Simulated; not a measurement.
# Fermi-contact shifts in LiFeSiO4

How far does Fe shift the 7Li, 29Si and 17O resonances of LiFeSiO4 at 320 K?

Main program and level: unnamed code; DFT, PBEsol+U, plane-wave PAW, default files (PAW set soft_2), collinear spin, scalar-relativistic.

### Step 1. The starting structure

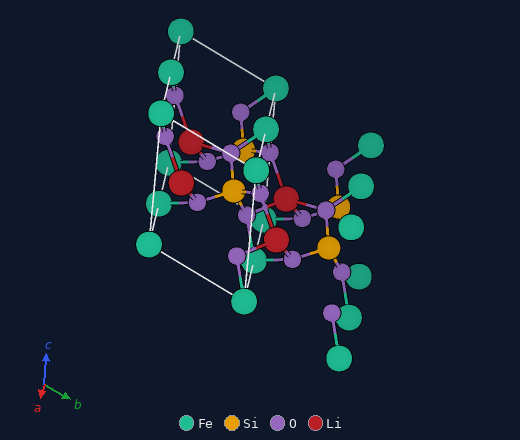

Start, viewed slightly off an axis; iron teal, silicon orange, oxygen purple, lithium red. 1×2×1 cells are drawn. Bonds to atoms that aren't drawn are left out. Some periodic images of atoms are drawn too.

The cell is a computed entry of the Materials Project; it need not be the form that is stable at ambient conditions. The run's cell holds 14 atoms, a multiple of the primitive cell, so that one ion can be reversed against another. The atoms were relaxed beforehand at this level of theory at fixed cell, with all moments parallel.

### Step 2. The ferromagnetic state

With all Fe moments parallel, the spin density at each nucleus is that of the fully magnetised paramagnet. A Hubbard U holds the open shell closer to the ion than the plain functional does, which changes how much spin reaches the ligands.

Input file input.yaml:

```yaml
crystal:
  lattice:
    - [9.078963, 0.0, 0.0]
    - [0.0, 4.5394815, 0.0]
    - [-2.26974075, -2.26974075, 4.299971]
  atoms:
    - { symbol: Fe, position: [-1.227e-07, 4.137e-07, -6.33e-08], spin: 5.0 }
    - { symbol: Fe, position: [0.4999998773, 4.137e-07, -6.33e-08], spin: 5.0 }
    - { symbol: Si, position: [0.125000015, 0.7499997777, 0.5000000907] }
    - { symbol: Si, position: [0.625000015, 0.7499997777, 0.5000000907] }
    - { symbol: O, position: [0.0585649357, 0.6779539565, 0.715310818] }
    - { symbol: O, position: [0.5585649357, 0.6779539565, 0.715310818] }
    - { symbol: O, position: [0.4813218398, 0.8828704338, 0.2846900085] }
    - { symbol: O, position: [0.9813218398, 0.8828704338, 0.2846900085] }
    - { symbol: O, position: [0.2990905459, 0.0373563277, 0.7153099418] }
    - { symbol: O, position: [0.7990905459, 0.0373563277, 0.7153099418] }
    - { symbol: O, position: [0.1610228197, 0.4018190307, 0.2846894641] }
    - { symbol: O, position: [0.6610228197, 0.4018190307, 0.2846894641] }
    - { symbol: Li, position: [0.3749999666, 0.25000006, 0.4999997402] }
    - { symbol: Li, position: [0.8749999666, 0.25000006, 0.4999997402] }
magnetization:
  spin_polarized: true
kpoints:
  mp_grid: { grid: [3, 6, 6] }
scf:
  lower_state_search: "off"
  occupations: { method: fermi_dirac, width: 0.02 }
hamiltonian:
  xc: pbesol
  hubbard: [{ species: Fe, l: d, u_eff: 4 }]
output:
  efg:
    contact_densities: true
    quadrupole_moments_barn: { O: -0.02558, Li: -0.0401 }
  forces: false
  write_density: true
  write_potential: true
  elf: true
  volumetric_format: npy
```

The run is started by

```
$ dft run input.yaml --threads 4 --pin off --max-ram 8192MiB --backend cpu --events-out ev --progress --plain --runs-dir out
```

Numbers of over 12 decimals in the logs are rounded to 6 here.

The program printed:

```text
[a pick of lines, long numbers rounded; other set-up, energy and force rows are left out]
Functional definition: PBEsol
Crystal: 14 atoms, lattice volume = 177.218 Å³
Basis set: ecut = 420 eV, 3431 PW (Γ)
Symmetry: 2 space group operations
Magnetic group: BNS 82.39 (UNI 699), of the structure as read, at distance tolerance 5.6e-5 Å
k-points: 56 of 108 (time reversal used)
Functional: x = pbesol(κ = 0.804, μ = 0.123457), c = pbesol(β = 0.046)
SCF iter   1: F=—  HF=-15043.476733 eV  |F-HF|=—  |Δ(HF+E_count)|=         —  Δρ=1.39e-1 (↑4.08e-2 ↓1.39e-1)  dr2=4.88e1  dr2_m=6.36e0  M=9.386 μB ∫|m|=9.386 μB  β_m=0.30  ethr=3.10e-3  ⟨swp⟩=6.2  Hψ=30264  notcnv=0  defer=92
preconditioner: auto → Kerker (q_TF=auto, 2.455 Å⁻¹)  [metal: Δε(μ)=0.002 eV  Ē_g=14.214 eV  σ=0.020 eV  W_gap=0.02  n_scr=44 (ndim 8)  ℏωp=24.0 eV  f_vac=0.029  D(μ)=9.48/eV (n_scr^D=86)]
SCF iter   2: F=—  HF=-15039.367056 eV  |F-HF|=—  |Δ(HF+E_count)|=    4.11e0  Δρ=3.28e-2 (↑3.28e-2 ↓3.01e-2)  dr2=6.55e0  dr2_m=1.32e-1  M=10.000 μB ∫|m|=10.001 μB  β_m=1.00  ethr=3.10e-3  ⟨swp⟩=3.1  Hψ=15611  notcnv=0  defer=1163
preconditioner: auto → Resta (q_TF=auto, 2.455 Å⁻¹)  ε∞=3.8  [insulator: Δε(μ)=2.276 eV  Ē_g=14.270 eV  σ=0.020 eV  W_gap=1.00  n_scr=44 (ndim 8)  ℏωp=24.0 eV  f_vac=0.027  D(μ)=0.00/eV (n_scr^D=0)  ε∞_Penn≈3.8]
SCF iter   3: F=—  HF=-15038.594890 eV  |F-HF|=—  |Δ(HF+E_count)|=   7.72e-1  Δρ=1.80e-2 (↑1.80e-2 ↓1.64e-2)  dr2=2.10e0  dr2_m=3.32e-2  M=10.000 μB ∫|m|=10.011 μB  β_m=0.30  ethr=3.10e-3  ⟨swp⟩=2.0  Hψ=11178  notcnv=0  defer=1163
SCF iter   4: F=—  HF=-15038.552797 eV  |F-HF|=—  |Δ(HF+E_count)|=   4.21e-2  Δρ=1.21e-2 (↑9.19e-3 ↓1.21e-2)  dr2=4.84e-1  dr2_m=1.96e-2  M=10.000 μB ∫|m|=10.013 μB  β_m=0.30  ethr=2.23e-3  ⟨swp⟩=2.1  Hψ=11976  notcnv=0  defer=1159
SCF iter   5: F=—  HF=-15038.717532 eV  |F-HF|=—  |Δ(HF+E_count)|=   1.65e-1  Δρ=9.66e-3 (↑5.38e-3 ↓9.66e-3)  dr2=3.65e-1  dr2_m=1.18e-2  M=10.000 μB ∫|m|=10.017 μB  β_m=1.00  ethr=5.15e-4  ⟨swp⟩=3.2  Hψ=13598  notcnv=0  defer=1151
SCF iter   6: F=—  HF=-15038.695461 eV  |F-HF|=—  |Δ(HF+E_count)|=   2.21e-2  Δρ=4.22e-3 (↑4.22e-3 ↓2.84e-3)  dr2=1.01e-1  dr2_m=9.76e-4  M=10.000 μB ∫|m|=10.017 μB  β_m=0.30  ethr=3.89e-4  ⟨swp⟩=2.0  Hψ=8155  notcnv=0  defer=1153
SCF iter   7: F=—  HF=-15038.714084 eV  |F-HF|=—  |Δ(HF+E_count)|=   1.86e-2  Δρ=5.40e-3 (↑1.45e-3 ↓5.40e-3)  dr2=4.75e-2  dr2_m=1.12e-2  M=10.000 μB ∫|m|=10.016 μB  β_m=0.30  ethr=1.08e-4  ⟨swp⟩=3.0  Hψ=12544  notcnv=0  defer=1153
SCF iter   8: F=—  HF=-15038.720065 eV  |F-HF|=—  |Δ(HF+E_count)|=   5.98e-3  Δρ=2.75e-3 (↑6.58e-4 ↓2.75e-3)  dr2=1.14e-2  dr2_m=3.83e-3  M=10.000 μB ∫|m|=10.017 μB  β_m=1.00  ethr=5.05e-5  ⟨swp⟩=2.1  Hψ=10092  notcnv=0  defer=1153
SCF iter   9: F=—  HF=-15038.727585 eV  |F-HF|=—  |Δ(HF+E_count)|=   7.52e-3  Δρ=1.09e-3 (↑1.09e-3 ↓7.74e-4)  dr2=6.57e-3  dr2_m=1.26e-4  M=10.000 μB ∫|m|=10.019 μB  β_m=1.00  ethr=1.21e-5  ⟨swp⟩=2.0  Hψ=7114  notcnv=0  defer=1153
SCF iter  10: F=—  HF=-15038.727894 eV  |F-HF|=—  |Δ(HF+E_count)|=   3.10e-4  Δρ=1.56e-3 (↑3.42e-4 ↓1.56e-3)  dr2=5.15e-3  dr2_m=7.84e-4  M=10.000 μB ∫|m|=10.019 μB  β_m=1.00  ethr=6.99e-6  ⟨swp⟩=2.1  Hψ=10431  notcnv=0  defer=1153
SCF iter  11: F=—  HF=-15038.727450 eV  |F-HF|=—  |Δ(HF+E_count)|=   4.44e-4  Δρ=3.15e-4 (↑3.15e-4 ↓1.52e-4)  dr2=7.10e-5  dr2_m=8.17e-5  M=10.000 μB ∫|m|=10.019 μB  β_m=0.30  ethr=5.48e-6  ⟨swp⟩=2.1  Hψ=8652  notcnv=0  defer=1153
SCF iter  12: F=—  HF=-15038.728190 eV  |F-HF|=—  |Δ(HF+E_count)|=   7.39e-4  Δρ=2.70e-4 (↑1.71e-4 ↓2.70e-4)  dr2=2.58e-5  dr2_m=7.66e-5  M=10.000 μB ∫|m|=10.019 μB  β_m=0.30  ethr=7.56e-8  ⟨swp⟩=2.1  Hψ=11096  notcnv=0  defer=1153
SCF iter  13: F=—  HF=-15038.728486 eV  |F-HF|=—  |Δ(HF+E_count)|=   2.97e-4  Δρ=1.63e-4 (↑1.46e-4 ↓1.63e-4)  dr2=5.34e-6  dr2_m=3.66e-5  M=10.000 μB ∫|m|=10.019 μB  β_m=0.65  ethr=2.75e-8  ⟨swp⟩=1.7  Hψ=9464  notcnv=0  defer=1153
SCF iter  14: F=—  HF=-15038.728841 eV  |F-HF|=—  |Δ(HF+E_count)|=   3.55e-4  Δρ=1.84e-4 (↑5.51e-5 ↓1.84e-4)  dr2=8.22e-5  dr2_m=8.23e-6  M=10.000 μB ∫|m|=10.019 μB  β_m=0.51  ethr=5.68e-9  ⟨swp⟩=2.6  Hψ=12336  notcnv=0  defer=1153
SCF iter  15: F=—  HF=-15038.728829 eV  |F-HF|=—  |Δ(HF+E_count)|=   1.25e-5  Δρ=3.40e-5 (↑1.88e-5 ↓3.40e-5)  dr2=7.48e-7  dr2_m=7.59e-7  M=10.000 μB ∫|m|=10.019 μB  β_m=0.75  ethr=5.68e-9  ⟨swp⟩=2.0  Hψ=11503  notcnv=0  defer=1153
SCF iter  16: F=—  HF=-15038.728832 eV  |F-HF|=—  |Δ(HF+E_count)|=   3.04e-6  Δρ=1.06e-5 (↑4.77e-6 ↓1.06e-5)  dr2=1.88e-7  dr2_m=5.45e-8  M=10.000 μB ∫|m|=10.019 μB  β_m=0.88  ethr=7.96e-10  ⟨swp⟩=2.0  Hψ=11055  notcnv=0  defer=1153
SCF iter  17: F=-15038.728832 eV  HF=-15038.728832 eV  |F-HF|=2.06e-8  |Δ(HF+E_count)|=   1.70e-7  Δρ=3.09e-6 (↑2.15e-6 ↓3.09e-6)  dr2=3.96e-8  dr2_m=1.08e-9  M=10.000 μB ∫|m|=10.019 μB  ethr=1.06e-10  ⟨swp⟩=12.4  Hψ=30539  notcnv=0
SCF 1 converged in 17 iterations: F = -15038.728832 eV  dr2 = 3.96e-8
SCF converged after 17 iterations
Magnetization: 10.0000 μB (52.0000 up, 42.0000 down)
Absolute magnetization: 10.0194 μB (∫|ρ↑−ρ↓|, with the PAW one-centre terms)
Per-site moments (μB) at R_I (Å): [(3.723215, 0.777363), (3.723215, 0.777363), (0.012050, 0.679658), (0.012050, 0.679658), (0.138766, 0.679658), (0.138766, 0.679658), (0.138766, 0.679658), (0.138766, 0.679658), (0.138766, 0.679658), (0.138766, 0.679658), (0.138765, 0.679658), (0.138765, 0.679658), (0.00227454, 0.861191), (0.00227454, 0.861191)]
Free energy (F): -15038.728832 eV
Fermi energy:    4.943395 eV
--- PAW observables at the nuclei: V_zz in 10²¹ V/m², potentials from the cell's mean, atoms counted from 1 ---
  atom   1  Fe V_zz =    -7.199752   η = 0.0000   by run symmetry: allowed
            electrostatic potential = -3197.083736 V   contact ρ = 100347.852686 e/Å³   contact ρ_s (e/Å³): all electrons -3.691564, valence +6.591959
  atom   2  Fe V_zz =    -7.199752   η = 0.0000   by run symmetry: allowed
            electrostatic potential = -3197.083736 V   contact ρ = 100347.852686 e/Å³   contact ρ_s (e/Å³): all electrons -3.691564, valence +6.591959
  atom   3  Si V_zz =    +0.344846   η = 0.0001   by run symmetry: allowed
            electrostatic potential = -1355.843399 V   contact ρ = 12753.618371 e/Å³   contact ρ_s (e/Å³): all electrons +0.519419, valence +0.526712
  atom   4  Si V_zz =    +0.344846   η = 0.0001   by run symmetry: allowed
            electrostatic potential = -1355.843399 V   contact ρ = 12753.618371 e/Å³   contact ρ_s (e/Å³): all electrons +0.519419, valence +0.526712
  atom   5  O  V_zz =    +5.633499   η = 0.8083   by run symmetry: allowed   C_q = -3.4844 MHz
            electrostatic potential = -619.318575 V   contact ρ = 2142.237000 e/Å³   contact ρ_s (e/Å³): all electrons +0.573663, valence +0.841100
  atom   6  O  V_zz =    +5.633499   η = 0.8083   by run symmetry: allowed   C_q = -3.4844 MHz
            electrostatic potential = -619.318575 V   contact ρ = 2142.237000 e/Å³   contact ρ_s (e/Å³): all electrons +0.573663, valence +0.841100
  atom   7  O  V_zz =    +5.633456   η = 0.8083   by run symmetry: allowed   C_q = -3.4844 MHz
            electrostatic potential = -619.318572 V   contact ρ = 2142.236993 e/Å³   contact ρ_s (e/Å³): all electrons +0.573662, valence +0.841099
  atom   8  O  V_zz =    +5.633456   η = 0.8083   by run symmetry: allowed   C_q = -3.4844 MHz
            electrostatic potential = -619.318572 V   contact ρ = 2142.236993 e/Å³   contact ρ_s (e/Å³): all electrons +0.573662, valence +0.841099
  atom   9  O  V_zz =    +5.633483   η = 0.8083   by run symmetry: allowed   C_q = -3.4844 MHz
            electrostatic potential = -619.318561 V   contact ρ = 2142.236993 e/Å³   contact ρ_s (e/Å³): all electrons +0.573662, valence +0.841100
  atom  10  O  V_zz =    +5.633483   η = 0.8083   by run symmetry: allowed   C_q = -3.4844 MHz
            electrostatic potential = -619.318561 V   contact ρ = 2142.236993 e/Å³   contact ρ_s (e/Å³): all electrons +0.573662, valence +0.841100
  atom  11  O  V_zz =    +5.633437   η = 0.8083   by run symmetry: allowed   C_q = -3.4844 MHz
            electrostatic potential = -619.318546 V   contact ρ = 2142.236987 e/Å³   contact ρ_s (e/Å³): all electrons +0.573665, valence +0.841102
  atom  12  O  V_zz =    +5.633437   η = 0.8083   by run symmetry: allowed   C_q = -3.4844 MHz
            electrostatic potential = -619.318546 V   contact ρ = 2142.236987 e/Å³   contact ρ_s (e/Å³): all electrons +0.573665, valence +0.841102
  atom  13  Li V_zz =    +0.182619   η = 0.0000   by run symmetry: allowed   C_q = -0.1771 MHz
            electrostatic potential = -167.155909 V   contact ρ = 92.908335 e/Å³   contact ρ_s (e/Å³): all electrons +0.007428, valence +0.007426
  atom  14  Li V_zz =    +0.182619   η = 0.0000   by run symmetry: allowed   C_q = -0.1771 MHz
            electrostatic potential = -167.155909 V   contact ρ = 92.908335 e/Å³   contact ρ_s (e/Å³): all electrons +0.007428, valence +0.007426
--- Band table (eV; the first three rows and the last of 112) ---
  k-point 0 ↑: bands = ["-86.4753", "-86.4753", "-52.6522", "-52.6522", "-52.6522", "-52.6522", "-52.4373", "-52.4372", "-38.8541", "-38.8541", "-14.8571", "-14.6352", "-13.5292", "-13.3297", "-13.3122", "-13.3122", "-13.3046", "-13.2733", "-3.6478", "-2.9237", "-2.8777", "-2.8255", "-2.7375", "-2.6783", "-2.6783", "-2.4677", "-2.4297", "-2.3897", "-2.2930", "-1.8110", "-0.4947", "-0.0472", "-0.0472", "0.1823", "0.22 [...]
  k-point 1 ↑: bands = ["-86.4753", "-86.4753", "-52.6522", "-52.6522", "-52.6522", "-52.6522", "-52.4373", "-52.4373", "-38.8541", "-38.8541", "-14.8114", "-14.6355", "-13.5212", "-13.3570", "-13.3314", "-13.3123", "-13.3123", "-13.2852", "-3.6162", "-3.3595", "-2.9411", "-2.7658", "-2.7605", "-2.7605", "-2.5519", "-2.4894", "-2.4503", "-2.3134", "-2.0962", "-1.6057", "-0.5098", "-0.1276", "0.1074", "0.1628", "0.162 [...]
  k-point 2 ↑: bands = ["-86.4753", "-86.4753", "-52.6522", "-52.6522", "-52.6522", "-52.6522", "-52.4373", "-52.4373", "-38.8541", "-38.8541", "-14.7079", "-14.6355", "-13.5212", "-13.4595", "-13.3570", "-13.3126", "-13.3126", "-13.2852", "-3.6587", "-3.6162", "-2.9411", "-2.9037", "-2.9037", "-2.7658", "-2.5805", "-2.4968", "-2.4894", "-2.3134", "-1.6057", "-1.3874", "-0.5098", "-0.1661", "-0.1276", "0.5586", "0.62 [...]
  k-point 55 ↓: bands = ["-81.6664", "-81.6664", "-47.9294", "-47.9293", "-47.9293", "-47.9293", "-47.7900", "-47.7900", "-38.8521", "-38.8520", "-14.4601", "-14.2820", "-13.2307", "-13.0556", "-12.9863", "-12.9722", "-12.9647", "-12.9331", "-2.5207", "-2.4038", "-0.9019", "-0.7045", "-0.5816", "-0.4980", "-0.2724", "-0.2125", "0.5411", "0.6858", "0.8890", "0.9695", "1.1692", "1.3503", "1.7084", "1.8918", "1.9280", " [...]
Occupation matrices written to <dir>
```

Run time: 56 s. Hardware: 4 threads of Arm Neoverse V2, shared host; peak memory 1.3 GiB; 3.6 min of CPU time.

The cell holds 10.00 μB on 2 Fe, so S = 2.50. The contact field is B = (2μ₀/3) μB ρ_s, 7.769 T for 1 e/Å³, and A_iso = γB/(2πS) sums over all ions. The valence part leaves out the polarisation of the shells that the files keep in the core (H has none; for Li and Na most or all inner electrons count as valence):

```csv
site,atom,atoms in cell,links to Fe,field (T),valence part (T),A_iso (MHz)
Li,13,2,4 Fe through links of 104° (4),0.0577,0.0577,0.382
Si,3,2,4 Fe through links of 124° (4),4.04,4.09,-13.7
O,5,8,bonded to 1 Fe at 1.88 Å,4.46,6.53,-10.3
```

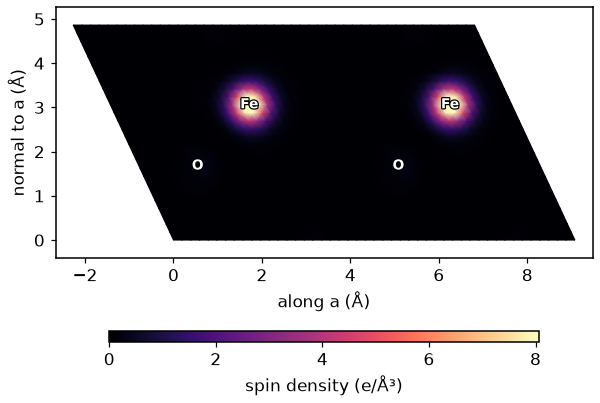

Spin density in the ac plane at fractional y = 0.000, with atoms of Fe and O within 0.2 Å of it. The map starts off the cell's origin, so that atoms lie inside it.

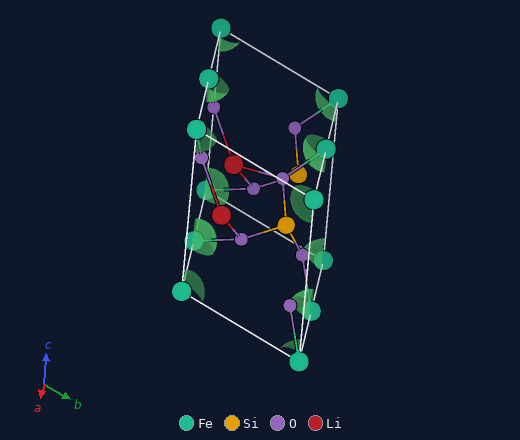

Surface of spin density = 0.43 e/Å³, which holds about 70 % of the integral of its size. Bonds to atoms that aren't drawn are left out.

### Step 3. Spin flips

Above the ordering point the moments are not free: their couplings set the Weiss constant, which scales every shift. Reversing one ion measures these couplings, and shows at once how much of each shift that ion sends.

input.yaml: that of step 2 with these lines changed.

```diff
@@ -6,4 +6,4 @@
   atoms:
-    - { symbol: Fe, position: [-1.227e-07, 4.137e-07, -6.33e-08], spin: 5.0 }
-    - { symbol: Fe, position: [0.4999998773, 4.137e-07, -6.33e-08], spin: 5.0 }
+    - { symbol: Fe, position: [-1.227e-07, 4.137e-07, -6.33e-08], spin: -3.7 }
+    - { symbol: Fe, position: [0.4999998773, 4.137e-07, -6.33e-08], spin: 3.7 }
     - { symbol: Si, position: [0.125000015, 0.7499997777, 0.5000000907] }
@@ -35,5 +35 @@
   forces: false
-  write_density: true
-  write_potential: true
-  elf: true
-  volumetric_format: npy
```

The program printed:

```text
[a pick of lines, long numbers rounded; other set-up, energy and force rows are left out]
[...]
atom   1  Fe V_zz =    -7.245613   η = 0.0008   by run symmetry: allowed
[...]
atom   2  Fe V_zz =    -7.245613   η = 0.0008   by run symmetry: allowed
[...]
atom   3  Si V_zz =    +0.355834   η = 0.0261   by run symmetry: allowed
[...]
atom   4  Si V_zz =    +0.355834   η = 0.0261   by run symmetry: allowed
[...]
atom   5  O  V_zz =    +5.609235   η = 0.8122   by run symmetry: allowed   C_q = -3.4694 MHz
[...]
atom   6  O  V_zz =    +5.609235   η = 0.8122   by run symmetry: allowed   C_q = -3.4694 MHz
[...]
atom   7  O  V_zz =    +5.599650   η = 0.7924   by run symmetry: allowed   C_q = -3.4635 MHz
[...]
atom   8  O  V_zz =    +5.599650   η = 0.7924   by run symmetry: allowed   C_q = -3.4635 MHz
[...]
atom   9  O  V_zz =    +5.599586   η = 0.7953   by run symmetry: allowed   C_q = -3.4635 MHz
[...]
atom  10  O  V_zz =    +5.599586   η = 0.7953   by run symmetry: allowed   C_q = -3.4635 MHz
[...]
atom  11  O  V_zz =    +5.633705   η = 0.8058   by run symmetry: allowed   C_q = -3.4846 MHz
[...]
atom  12  O  V_zz =    +5.633705   η = 0.8058   by run symmetry: allowed   C_q = -3.4846 MHz
[...]
atom  13  Li V_zz =    +0.182532   η = 0.0006   by run symmetry: allowed   C_q = -0.1770 MHz
[...]
atom  14  Li V_zz =    +0.182532   η = 0.0006   by run symmetry: allowed   C_q = -0.1770 MHz
[...]
Occupation matrices written to <dir>
```

Run time: 22 s. Hardware: 4 threads; peak memory 1.2 GiB; 86 s of CPU time.

The parallel state has -15038.7288 eV at zero smearing. Each flip reverses one ion with all its periodic images. It gives an energy and, by half the change of the contact field, the share of that set of ions in each shift at 320 K (ppm; atoms of one site can get unlike shares):

```
atom reversed  energy (eV)  change (meV)        Li            Si                       O
          Fe1  -15038.7477         -18.9  86 / 196  4910 / 14900  288 to 21500, 7 values
```

In mean-field theory Θ = ΔE (S + 1) / (6 S k_B): Θ = -51 K. Couplings between an ion and its own images are missing, and in this cell images lie no farther than 1.2 times the shortest distance between magnetic ions, so couplings that may matter are lost and this Θ is not relied on. Θ = 0 is used for the shifts.

### Step 4. The ladder of functionals

Spin transfer to the ligands hangs on how far the functional delocalises the open shell, so other levels show how much the fields depend on it.

Contact fields (T) with all moments parallel; times on 4 threads of Arm Neoverse V2, shared host. Each level takes the cutoff that its files ask for.

```
              level  moment (μB)  time       Li    Si     O
  PBEsol +U Fe 4 eV        10.00  56 s   0.0577  4.04  4.46
r2SCAN +U Fe 2.5 eV        10.00  89 s   8.9e-4  3.61  5.98
             r2SCAN        10.00  88 s  0.00400  3.91  6.57
```

[end of part 1 of 2]

[Logs are printed without paths, hosts, clocks, repeated set-up lines and the standing remarks that a program may print on its own settings, such as how far it seeks lower states.]

[Hosts, paths, dates, database ids (printed as entryN), source tags and the programs' standing remarks are cut or masked in the printed files.]
